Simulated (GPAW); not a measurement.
**A GW run on KF (Carobbiite) in GPAW, with inputs changed**

What do changed inputs do to GW on KF (Carobbiite)?

Calculated with GPAW 26.7.0; PBE and many-body steps on it, plane waves.

**1. Starting point**

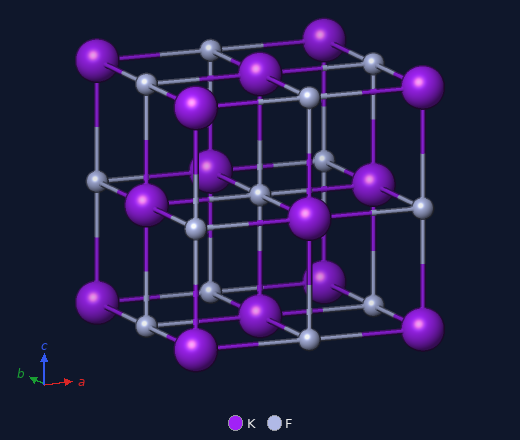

The cell as given, slightly off an axis (potassium purple, fluorine light blue). This picture shows the conventional cell, with its axes. Some periodic images of atoms are drawn too.

Coordinates:

```cif
data_structure
_symmetry_space_group_name_H-M 'P 1'
_symmetry_Int_Tables_number 1
_cell_length_a 3.7786
_cell_length_b 3.7786
_cell_length_c 3.7786
_cell_angle_alpha 60.000
_cell_angle_beta 60.000
_cell_angle_gamma 60.000
_cell_volume 38.15
loop_
_atom_site_label
_atom_site_type_symbol
_atom_site_fract_x
_atom_site_fract_y
_atom_site_fract_z
_atom_site_occupancy
K1 K 0.00000 0.00000 0.00000 1
F2 F 0.50000 0.50000 0.50000 1
```

The cell and positions come from the Crystallography Open Database and are kept as given unless a step says otherwise.

**2. Base**

This step: GPAW 26.7.0; G0W0 on PBE, plane waves, PAW.

Now the one-shot GW correction: screening in the RPA, then the self-energy of the levels asked for.

Contents of run.py:

```python
import json
import numpy as np
from gpaw.mpi import world
from gpaw.response.g0w0 import G0W0

gw = G0W0('full.gpw',
    filename='gw',
    kpts=[0],
    bands=(6, 10),
    ecut=100,
    nbands=86,
    integrate_gamma='WS',
    ppa=True)
gw.calculate()
res = {mode: {k: v for k, v in r.items() if k != 'sigma_eskwn'}
       for mode, r in gw.all_results.items()}

if world.rank == 0:
    with open('result.json', 'w') as f:
        json.dump(res, f, default=lambda x: x.tolist())
```

On the command line:

```sh
mpirun -n 4 gpaw python run.py
```

Numbers of over 12 decimals in the logs are rounded to 6 here.

Log:

```text
Using integrator: PointIntegrator
FrequencyGridDescriptor(from 0.000+0.000j to 0.000+27.211j eV, 2 points)
Nonperiodic BCs:  [False False False]
Using integrator: PointIntegrator
FrequencyGridDescriptor(from 0.000+0.000j to 0.000+27.211j eV, 2 points)
Nonperiodic BCs:  [False False False]
  ___  _ _ _
 |   || | | |
 | | || | | |
 |__ ||_____|
 |___|

BZ k-points: Symmetries present (total): 48

  [... matrices ...]
216 k-points: 6 x 6 x 6 Monkhorst-Pack grid + [1/12,1/12,1/12]
16 k-points in the irreducible part of the Brillouin zone
       k-points in crystal coordinates                weights
   0:     0.00000000    0.00000000    0.00000000          1/216
   1:     0.16666667    0.16666667    0.00000000          6/216
   2:     0.16666667    0.16666667    0.16666667          8/216
   3:     0.33333333    0.16666667    0.16666667         12/216
   4:     0.33333333    0.33333333   -0.33333333         12/216
   5:     0.33333333    0.33333333    0.00000000          6/216
   6:     0.33333333    0.33333333    0.16666667         24/216
   7:     0.33333333    0.33333333    0.33333333          8/216
   8:     0.50000000    0.33333333   -0.33333333         24/216
   9:     0.50000000    0.33333333   -0.16666667         12/216
          ...
  15:     0.50000000    0.50000000    0.50000000          4/216

Distributing spins, k-points and bands (1 x 1 x 4) over 4 processes
Number of blocks: 1

Quasi particle states:
k-points (IBZ indices): [0]
Band range: (6, 10)
  [... matrices ...]
Computational parameters:
Plane wave cut-off: 100 eV
Number of bands: 86
Coulomb cutoff: None
Broadening: 0.1 eV

fxc modes: GW
Kernel: RPA
Using Godby-Needs plasmon-pole approximation:
  Fitting energy: i*E0, E0 = 1.000 Hartree
Summing all q:

Calculating screened Coulomb potential
No Coulomb truncation
FrequencyGridDescriptor(from 0.000+0.000j to 0.000+27.211j eV, 2 points)
Removing empty qpoint cache files...

Calculating chi0 body with:
    Ground state adapter containing:
    Number of spins: 1
    Number of kpoints: 216
    Number of irreducible kpoints: 16
    Number of completely occupied states: 8
    Number of partially occupied states: 8
    Occupied states memory: 1.6875 M / cpu

    Linear response parametrization:
    q_c: [1.3877787807814457e-17, 1.3877787807814457e-17, 1.3877787807814457e-17]
    Number of frequency points: 2
    Planewave cutoff: 100.0
    Number of bands: 86
    Number of planewaves: 65
    Broadening (eta): 1e-06
    comm.size: 4
    kncomm.size: 4
    blockcomm.size: 1

    Memory estimate of potentially large arrays:
        chi0_wGG: 0.128937 M / cpu
Integrating chi0 body.

Symmetries of q_c:
    Direct symmetries (Uq -> q): 48
    Indirect symmetries (TUq -> q): 0
In total 48 allowed symmetries.

  [... matrices ...]
16 groups of equivalent kpoints. 92.592593% reduction.

Integral kind: response function
Integrating chi0 head and wings.

Symmetries of q_c:
    Direct symmetries (Uq -> q): 48
    Indirect symmetries (TUq -> q): 0
In total 48 allowed symmetries.

  [... matrices ...]
16 groups of equivalent kpoints. 92.592593% reduction.

Integral kind: response function wings

Calculating chi0 body with:
    Ground state adapter containing:
    Number of spins: 1
    Number of kpoints: 216
    Number of irreducible kpoints: 16
    Number of completely occupied states: 8
    Number of partially occupied states: 8
[... the further q-points ...]

Results:
f:      Occupation numbers
eps:     KS-eigenvalues [eV]
vxc:     KS vxc [eV]
exx:     Exact exchange [eV]
sigma:   Self-energies [eV]
dsigma:  Self-energy derivatives
Z:       Renormalization factors
qp:      QP-energies [eV]

k-point 0 (0): (0.000, 0.000, 0.000)                GW
band       f     eps     vxc     exx   sigma  dsigma       Z      qp
                                                                   GW
   6   1.000  -0.351 -23.011 -30.632   4.782  -0.233   0.811  -2.654
   7   1.000  -0.351 -23.011 -30.632   4.782  -0.233   0.811  -2.654
   8   0.000   5.830  -8.812  -4.829  -2.816  -0.110   0.901   6.881
   9   0.000  10.304 -11.318  -5.387  -2.991  -0.117   0.895  12.936
```

Elapsed: 58 s, on 4 MPI ranks of Arm Neoverse V2, shared host; peak memory 1.4 GiB; 3.9 min of CPU time.

Numbers from this step:

* G0W0 gap on the points computed: 9.535 eV
* least direct G0W0 gap on the computed points: 9.535 eV
* Z at the valence top: 0.8110
* Z at the conduction bottom: 0.9011
* starting gap on the mesh: 6.182 eV
* k of the valence top: 0, 0, 0
* k of the conduction bottom: 0, 0, 0

The gap on the mesh goes from 6.18 eV to 9.54 eV, a correction of +3.35 eV.

**3. Fit frequency of the plasmon pole**

Edit run.py of step 2 so:

```diff
@@ -12,3 +12,4 @@
     integrate_gamma='WS',
-    ppa=True)
+    ppa=True,
+    E0=50.0)
 gw.calculate()
```

On the command line:

```sh
mpirun -n 4 gpaw python run.py
```

Log:

```text
Using integrator: PointIntegrator
FrequencyGridDescriptor(from 0.000+0.000j to 0.000+50.000j eV, 2 points)
Nonperiodic BCs:  [False False False]
Using integrator: PointIntegrator
FrequencyGridDescriptor(from 0.000+0.000j to 0.000+50.000j eV, 2 points)
Nonperiodic BCs:  [False False False]
  ___  _ _ _
 |   || | | |
 | | || | | |
 |__ ||_____|
 |___|

BZ k-points: Symmetries present (total): 48

  [... matrices ...]
216 k-points: 6 x 6 x 6 Monkhorst-Pack grid + [1/12,1/12,1/12]
16 k-points in the irreducible part of the Brillouin zone
       k-points in crystal coordinates                weights
   0:     0.00000000    0.00000000    0.00000000          1/216
   1:     0.16666667    0.16666667    0.00000000          6/216
   2:     0.16666667    0.16666667    0.16666667          8/216
[...]
9:     0.50000000    0.33333333   -0.16666667         12/216
          ...
  15:     0.50000000    0.50000000    0.50000000          4/216

Distributing spins, k-points and bands (1 x 1 x 4) over 4 processes
Number of blocks: 1

Quasi particle states:
k-points (IBZ indices): [0]
Band range: (6, 10)
  [... matrices ...]
Computational parameters:
Plane wave cut-off: 100 eV
Number of bands: 86
Coulomb cutoff: None
Broadening: 0.1 eV

fxc modes: GW
Kernel: RPA
Using Godby-Needs plasmon-pole approximation:
  Fitting energy: i*E0, E0 = 1.837 Hartree
Summing all q:

Calculating screened Coulomb potential
No Coulomb truncation
FrequencyGridDescriptor(from 0.000+0.000j to 0.000+50.000j eV, 2 points)
Removing empty qpoint cache files...

Calculating chi0 body with:
    Ground state adapter containing:
    Number of spins: 1
    Number of kpoints: 216
    Number of irreducible kpoints: 16
    Number of completely occupied states: 8
    Number of partially occupied states: 8
    Occupied states memory: 1.6875 M / cpu

    Linear response parametrization:
    q_c: [1.3877787807814457e-17, 1.3877787807814457e-17, 1.3877787807814457e-17]
    Number of frequency points: 2
    Planewave cutoff: 100.0
    Number of bands: 86
    Number of planewaves: 65
    Broadening (eta): 1e-06
    comm.size: 4
    kncomm.size: 4
    blockcomm.size: 1

    Memory estimate of potentially large arrays:
        chi0_wGG: 0.128937 M / cpu
Integrating chi0 body.

Symmetries of q_c:
    Direct symmetries (Uq -> q): 48
    Indirect symmetries (TUq -> q): 0
In total 48 allowed symmetries.

  [... matrices ...]
16 groups of equivalent kpoints. 92.592593% reduction.

Integral kind: response function
Integrating chi0 head and wings.

Symmetries of q_c:
    Direct symmetries (Uq -> q): 48
    Indirect symmetries (TUq -> q): 0
In total 48 allowed symmetries.

  [... matrices ...]
16 groups of equivalent kpoints. 92.592593% reduction.

Integral kind: response function wings

Calculating chi0 body with:
    Ground state adapter containing:
    Number of spins: 1
    Number of kpoints: 216
    Number of irreducible kpoints: 16
    Number of completely occupied states: 8
    Number of partially occupied states: 8
[... the further q-points ...]

Results:
f:      Occupation numbers
eps:     KS-eigenvalues [eV]
vxc:     KS vxc [eV]
exx:     Exact exchange [eV]
sigma:   Self-energies [eV]
dsigma:  Self-energy derivatives
Z:       Renormalization factors
qp:      QP-energies [eV]

k-point 0 (0): (0.000, 0.000, 0.000)                GW
band       f     eps     vxc     exx   sigma  dsigma       Z      qp
                                                                   GW
   6   1.000  -0.351 -23.011 -30.632   4.771  -0.232   0.812  -2.665
   7   1.000  -0.351 -23.011 -30.632   4.771  -0.232   0.812  -2.665
   8   0.000   5.830  -8.812  -4.829  -2.852  -0.102   0.908   6.857
   9   0.000  10.304 -11.318  -5.387  -3.043  -0.107   0.903  12.913
```

Run time: 58 s. Hardware: 4 MPI ranks; peak memory 1.3 GiB; 3.9 min of CPU time.

This step gave:

```
G0W0 gap on the points computed              : 9.522 eV
least direct G0W0 gap on the computed points : 9.522 eV
Z at the valence top                         : 0.8117
Z at the conduction bottom                   : 0.9077
starting gap on the mesh                     : 6.182 eV
k of the valence top                         : 0, 0, 0
k of the conduction bottom                   : 0, 0, 0
```

Against G0W0 in GPAW (6×6×6 mesh, 86 bands, screening to 100 eV, Godby-Needs plasmon pole), the gap moves by −0.013 eV.

**4. Treatment of q = 0**

Edit run.py of step 3 so:

```diff
@@ -11,5 +11,4 @@
     nbands=86,
-    integrate_gamma='WS',
-    ppa=True,
-    E0=50.0)
+    integrate_gamma='reciprocal',
+    ppa=True)
 gw.calculate()
```

On the command line:

```sh
mpirun -n 4 gpaw python run.py
```

Log:

```text
Using integrator: PointIntegrator
FrequencyGridDescriptor(from 0.000+0.000j to 0.000+27.211j eV, 2 points)
Nonperiodic BCs:  [False False False]
Using integrator: PointIntegrator
FrequencyGridDescriptor(from 0.000+0.000j to 0.000+27.211j eV, 2 points)
Nonperiodic BCs:  [False False False]
  ___  _ _ _
 |   || | | |
 | | || | | |
 |__ ||_____|
 |___|

BZ k-points: Symmetries present (total): 48

  [... matrices ...]
216 k-points: 6 x 6 x 6 Monkhorst-Pack grid + [1/12,1/12,1/12]
16 k-points in the irreducible part of the Brillouin zone
[...]
Results:
f:      Occupation numbers
eps:     KS-eigenvalues [eV]
vxc:     KS vxc [eV]
exx:     Exact exchange [eV]
sigma:   Self-energies [eV]
dsigma:  Self-energy derivatives
Z:       Renormalization factors
qp:      QP-energies [eV]

k-point 0 (0): (0.000, 0.000, 0.000)                GW
band       f     eps     vxc     exx   sigma  dsigma       Z      qp
                                                                   GW
   6   1.000  -0.351 -23.011 -30.632   4.664  -0.228   0.814  -2.759
   7   1.000  -0.351 -23.011 -30.632   4.664  -0.228   0.814  -2.759
   8   0.000   5.830  -8.812  -4.829  -2.704  -0.105   0.905   6.987
   9   0.000  10.304 -11.318  -5.387  -2.874  -0.113   0.899  13.052
```

It took 59 s on 4 MPI ranks; peak memory 1.1 GiB.

Numbers from this step:

```
G0W0 gap on the points computed              : 9.746 eV
least direct G0W0 gap on the computed points : 9.746 eV
starting gap on the mesh                     : 6.182 eV
k of the valence top                         : 0, 0, 0
k of the conduction bottom                   : 0, 0, 0
```

Against G0W0 in GPAW (6×6×6 mesh, 86 bands, screening to 100 eV, Godby-Needs plasmon pole), the gap moves by +0.211 eV.

**5. Low response cutoff**

Edit run.py of step 4 so:

```diff
@@ -9,5 +9,5 @@
     bands=(6, 10),
-    ecut=100,
+    ecut=20,
     nbands=86,
-    integrate_gamma='reciprocal',
+    integrate_gamma='WS',
     ppa=True)
```

On the command line:

```sh
mpirun -n 4 gpaw python run.py
```

Log:

```text
Using integrator: PointIntegrator
FrequencyGridDescriptor(from 0.000+0.000j to 0.000+27.211j eV, 2 points)
Nonperiodic BCs:  [False False False]
Using integrator: PointIntegrator
FrequencyGridDescriptor(from 0.000+0.000j to 0.000+27.211j eV, 2 points)
Nonperiodic BCs:  [False False False]
  ___  _ _ _
 |   || | | |
 | | || | | |
 |__ ||_____|
 |___|

BZ k-points: Symmetries present (total): 48

  [... matrices ...]
216 k-points: 6 x 6 x 6 Monkhorst-Pack grid + [1/12,1/12,1/12]
16 k-points in the irreducible part of the Brillouin zone
       k-points in crystal coordinates                weights
   0:     0.00000000    0.00000000    0.00000000          1/216
   1:     0.16666667    0.16666667    0.00000000          6/216
   2:     0.16666667    0.16666667    0.16666667          8/216
[...]
9:     0.50000000    0.33333333   -0.16666667         12/216
          ...
  15:     0.50000000    0.50000000    0.50000000          4/216

Distributing spins, k-points and bands (1 x 1 x 4) over 4 processes
Number of blocks: 1

Quasi particle states:
k-points (IBZ indices): [0]
Band range: (6, 10)
  [... matrices ...]
Computational parameters:
Plane wave cut-off: 20 eV
Number of bands: 86
Coulomb cutoff: None
Broadening: 0.1 eV

fxc modes: GW
Kernel: RPA
Using Godby-Needs plasmon-pole approximation:
  Fitting energy: i*E0, E0 = 1.000 Hartree
Summing all q:

Calculating screened Coulomb potential
No Coulomb truncation
FrequencyGridDescriptor(from 0.000+0.000j to 0.000+27.211j eV, 2 points)
Removing empty qpoint cache files...

Calculating chi0 body with:
    Ground state adapter containing:
    Number of spins: 1
    Number of kpoints: 216
    Number of irreducible kpoints: 16
    Number of completely occupied states: 8
    Number of partially occupied states: 8
    Occupied states memory: 1.6875 M / cpu

    Linear response parametrization:
    q_c: [1.3877787807814457e-17, 1.3877787807814457e-17, 1.3877787807814457e-17]
    Number of frequency points: 2
    Planewave cutoff: 20.0
    Number of bands: 86
    Number of planewaves: 9
    Broadening (eta): 1e-06
    comm.size: 4
    kncomm.size: 4
    blockcomm.size: 1

    Memory estimate of potentially large arrays:
        chi0_wGG: 0.00247192 M / cpu
Integrating chi0 body.

Symmetries of q_c:
    Direct symmetries (Uq -> q): 48
    Indirect symmetries (TUq -> q): 0
In total 48 allowed symmetries.

  [... matrices ...]
16 groups of equivalent kpoints. 92.592593% reduction.

Integral kind: response function
Integrating chi0 head and wings.

Symmetries of q_c:
    Direct symmetries (Uq -> q): 48
    Indirect symmetries (TUq -> q): 0
In total 48 allowed symmetries.

  [... matrices ...]
16 groups of equivalent kpoints. 92.592593% reduction.

Integral kind: response function wings

Calculating chi0 body with:
    Ground state adapter containing:
    Number of spins: 1
    Number of kpoints: 216
    Number of irreducible kpoints: 16
    Number of completely occupied states: 8
    Number of partially occupied states: 8
[... the further q-points ...]

Results:
f:      Occupation numbers
eps:     KS-eigenvalues [eV]
vxc:     KS vxc [eV]
exx:     Exact exchange [eV]
sigma:   Self-energies [eV]
dsigma:  Self-energy derivatives
Z:       Renormalization factors
qp:      QP-energies [eV]

k-point 0 (0): (0.000, 0.000, 0.000)                GW
band       f     eps     vxc     exx   sigma  dsigma       Z      qp
                                                                   GW
   6   1.000  -0.351 -23.011 -30.632   3.341  -0.166   0.858  -4.024
   7   1.000  -0.351 -23.011 -30.632   3.341  -0.166   0.858  -4.024
   8   0.000   5.830  -8.812  -4.829  -3.085  -0.115   0.897   6.636
   9   0.000  10.304 -11.318  -5.387  -2.953  -0.115   0.896  12.973
```

Run time: 54 s. Hardware: 4 MPI ranks; peak memory 1 GiB; 3.6 min of CPU time.

Numbers from this step:

| Item | Value |
| --- | --- |
| G0W0 gap on the points computed | 10.66 eV |
| least direct G0W0 gap on the computed points | 10.66 eV |
| Z at the valence top | 0.8580 |
| Z at the conduction bottom | 0.8972 |
| starting gap on the mesh | 6.182 eV |
| k of the valence top | 0, 0, 0 |
| k of the conduction bottom | 0, 0, 0 |

**6. Fewer bands**

Edit run.py of step 5 so:

```diff
@@ -9,4 +9,4 @@
     bands=(6, 10),
-    ecut=20,
-    nbands=86,
+    ecut=100,
+    nbands=18,
     integrate_gamma='WS',
```

On the command line:

```sh
mpirun -n 4 gpaw python run.py
```

Log:

```text
Using integrator: PointIntegrator
FrequencyGridDescriptor(from 0.000+0.000j to 0.000+27.211j eV, 2 points)
Nonperiodic BCs:  [False False False]
Using integrator: PointIntegrator
FrequencyGridDescriptor(from 0.000+0.000j to 0.000+27.211j eV, 2 points)
Nonperiodic BCs:  [False False False]
  ___  _ _ _
 |   || | | |
 | | || | | |
 |__ ||_____|
 |___|

BZ k-points: Symmetries present (total): 48

  [... matrices ...]
216 k-points: 6 x 6 x 6 Monkhorst-Pack grid + [1/12,1/12,1/12]
16 k-points in the irreducible part of the Brillouin zone
       k-points in crystal coordinates                weights
   0:     0.00000000    0.00000000    0.00000000          1/216
   1:     0.16666667    0.16666667    0.00000000          6/216
   2:     0.16666667    0.16666667    0.16666667          8/216
[...]
9:     0.50000000    0.33333333   -0.16666667         12/216
          ...
  15:     0.50000000    0.50000000    0.50000000          4/216

Distributing spins, k-points and bands (1 x 1 x 4) over 4 processes
Number of blocks: 1

Quasi particle states:
k-points (IBZ indices): [0]
Band range: (6, 10)
  [... matrices ...]
Computational parameters:
Plane wave cut-off: 100 eV
Number of bands: 18
Coulomb cutoff: None
Broadening: 0.1 eV

fxc modes: GW
Kernel: RPA
Using Godby-Needs plasmon-pole approximation:
  Fitting energy: i*E0, E0 = 1.000 Hartree
Summing all q:

Calculating screened Coulomb potential
No Coulomb truncation
FrequencyGridDescriptor(from 0.000+0.000j to 0.000+27.211j eV, 2 points)
Removing empty qpoint cache files...

Calculating chi0 body with:
    Ground state adapter containing:
    Number of spins: 1
    Number of kpoints: 216
    Number of irreducible kpoints: 16
    Number of completely occupied states: 8
    Number of partially occupied states: 8
    Occupied states memory: 1.6875 M / cpu

    Linear response parametrization:
    q_c: [1.3877787807814457e-17, 1.3877787807814457e-17, 1.3877787807814457e-17]
    Number of frequency points: 2
    Planewave cutoff: 100.0
    Number of bands: 18
    Number of planewaves: 65
    Broadening (eta): 1e-06
    comm.size: 4
    kncomm.size: 4
    blockcomm.size: 1

    Memory estimate of potentially large arrays:
        chi0_wGG: 0.128937 M / cpu
Integrating chi0 body.

Symmetries of q_c:
    Direct symmetries (Uq -> q): 48
    Indirect symmetries (TUq -> q): 0
In total 48 allowed symmetries.

  [... matrices ...]
16 groups of equivalent kpoints. 92.592593% reduction.

Integral kind: response function
Integrating chi0 head and wings.

Symmetries of q_c:
    Direct symmetries (Uq -> q): 48
    Indirect symmetries (TUq -> q): 0
In total 48 allowed symmetries.

  [... matrices ...]
16 groups of equivalent kpoints. 92.592593% reduction.

Integral kind: response function wings

Calculating chi0 body with:
    Ground state adapter containing:
    Number of spins: 1
    Number of kpoints: 216
    Number of irreducible kpoints: 16
    Number of completely occupied states: 8
    Number of partially occupied states: 8
[... the further q-points ...]

Results:
f:      Occupation numbers
eps:     KS-eigenvalues [eV]
vxc:     KS vxc [eV]
exx:     Exact exchange [eV]
sigma:   Self-energies [eV]
dsigma:  Self-energy derivatives
Z:       Renormalization factors
qp:      QP-energies [eV]

k-point 0 (0): (0.000, 0.000, 0.000)                GW
band       f     eps     vxc     exx   sigma  dsigma       Z      qp
                                                                   GW
   6   1.000  -0.351 -23.011 -30.632   5.095  -0.254   0.797  -2.366
   7   1.000  -0.351 -23.011 -30.632   5.095  -0.254   0.797  -2.366
   8   0.000   5.830  -8.812  -4.829  -2.073  -0.101   0.908   7.564
   9   0.000  10.304 -11.318  -5.387  -1.859  -0.106   0.904  13.985
```

Run time: 15 s. Hardware: 4 MPI ranks; peak memory 1.4 GiB.

This step gave:

* G0W0 gap on the points computed: 9.930 eV
* least direct G0W0 gap on the computed points: 9.930 eV
* Z at the valence top: 0.7972
* Z at the conduction bottom: 0.9079
* starting gap on the mesh: 6.182 eV
* k of the valence top: 0, 0, 0
* k of the conduction bottom: 0, 0, 0

[end of part 1 of 2]

[Paths, hosts, dates, memory and timing lines, banners, echoed tables and standing remarks are left out of the program output.]

[Logs are printed without paths, hosts, clocks, repeated set-up lines and the standing remarks that a program may print on its own settings, such as how far it seeks lower states.]

[Runs of the session that timed out or met a known fault of the program may be left out.]

[Hosts, paths, dates, database ids (printed as entryN), source tags and the programs' standing remarks are cut or masked in the printed files.]
